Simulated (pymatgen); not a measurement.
# HfB₂: neutron powder diffraction

HfB₂ in the hexagonal space group P6/mmm; a = 3.140 Å and c = 3.480 Å. What is shown is a simulation from the crystal structure: neutrons of 1.909 Å, from 10° to 90°, kinematic theory, the atoms at rest. Lines under 0.5 % of the strongest are left out. Each line is drawn as a peak 0.32° wide.

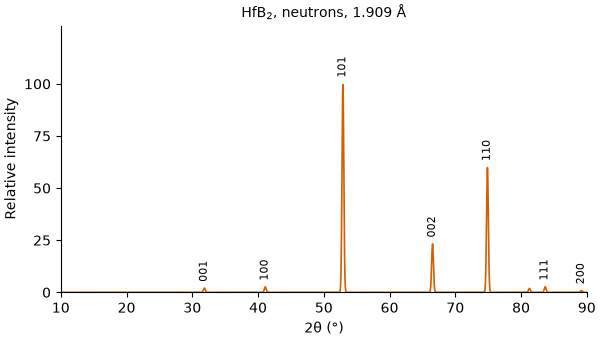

(101) dominates at 2θ = 52.91° (d = 2.143 Å). The next strongest, (110) at 74.89°, reaches 60 % of it. Towards low angles the pattern ends with (001) at 31.84°, from planes 3.480 Å apart. (101) gathers 12 equivalent planes, which helps it to its height in a powder. Three lines reach a fifth of the strongest: (101), (002) and (110).

| 2θ (°) | d (Å) | hkl | planes | relative intensity |
| --- | --- | --- | --- | --- |
| 31.84 | 3.480 | 001 | 2 | 2 |
| 41.10 | 2.719 | 100 | 6 | 3 |
| 52.91 | 2.143 | 101 | 12 | 100 |
| 66.54 | 1.740 | 002 | 2 | 23 |
| 74.89 | 1.570 | 110 | 6 | 60 |
| 81.27 | 1.466 | 102 | 12 | 2 |
| 83.67 | 1.431 | 111 | 12 | 3 |
| 89.18 | 1.360 | 200 | 6 | 0.9 |

Measured cost: 6.1 s on 1 thread of Arm Neoverse N1, shared host (pymatgen, neutron powder pattern, HfB2).
